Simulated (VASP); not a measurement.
# LaFePO: electron bands by spin

LaFePO, tetragonal, space group P4/nmm (No. 129), with a = 3.904 Å and c = 8.780 Å. An LDA+U calculation by VASP (6 × 6 × 3 k-points). The cell of 8 atoms carries a moment of 7.06 μB. Zero is the Fermi level, the same for both spins.

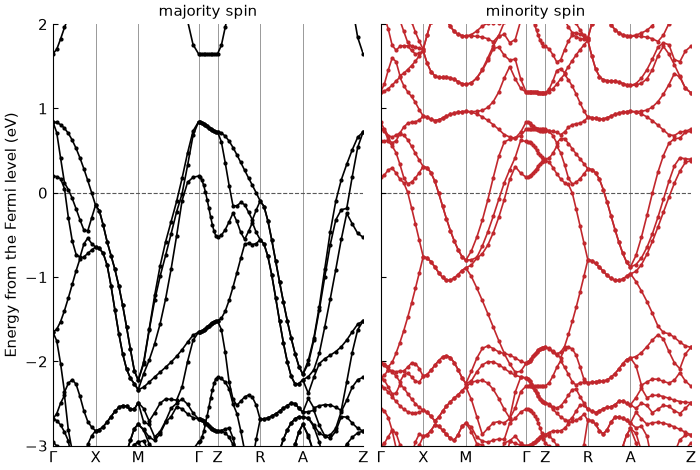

Three majority bands cross the Fermi level. Three minority bands cross the Fermi level. The bands are those of this one magnetic state; whether another order of the moments lies lower isn't tested here.

The run (VASP, SCF and bands, LDA+U, spin-polarised, LaFePO, 8 atoms, k-mesh 6×6×3, cutoff 520 eV) took 7.6 min on 4 MPI ranks of Intel Xeon Platinum 8488C (Sapphire Rapids), shared host.
